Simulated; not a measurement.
# Relaxation around an N vacancy in Ge₃N₄

An N vacancy in Ge₃N₄, a crystal with space group P6₃/m: charge state +2, in a supercell of 55 atoms whose total spin moment was set to 1 μB. The atoms were relaxed with PBEsol.

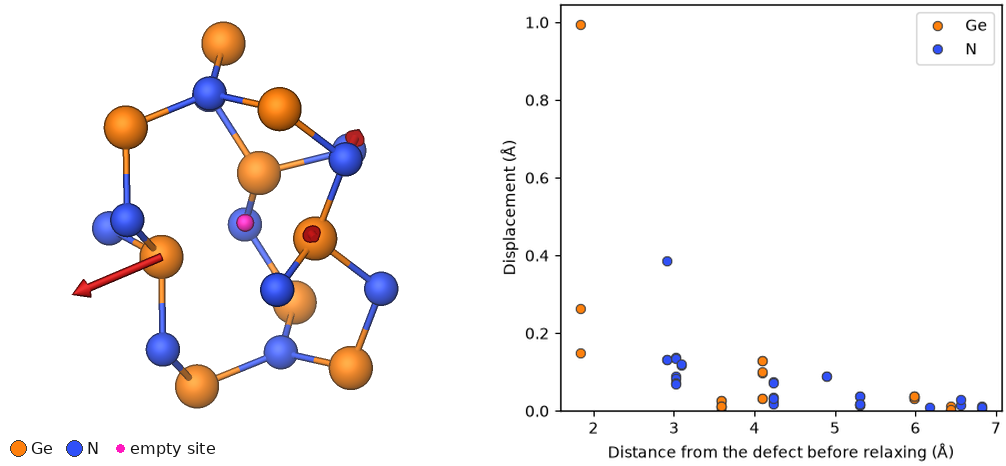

Left: the surroundings of the defect before relaxing, with arrows 2 times as long as the displacements. Right: how far each atom moves.

The nearest neighbours of the empty site are three Ge. Some of them move toward it and others away: Ge from 1.84 Å to 1.61–2.83 Å. One N from farther out comes as near as that, 2.78 Å away. The largest displacement is 1.00 Å; beyond 4.0 Å, half the shortest distance between a defect and its periodic image, no atom moves by more than 0.14 Å.

Run time: 6.3 min on 4 threads of Arm Neoverse V2, shared host (relaxation of atoms, PBEsol, spin-polarised, Ge24N31, 55 atoms, charge +2, k-mesh 1×1×1, cutoff 420 eV).
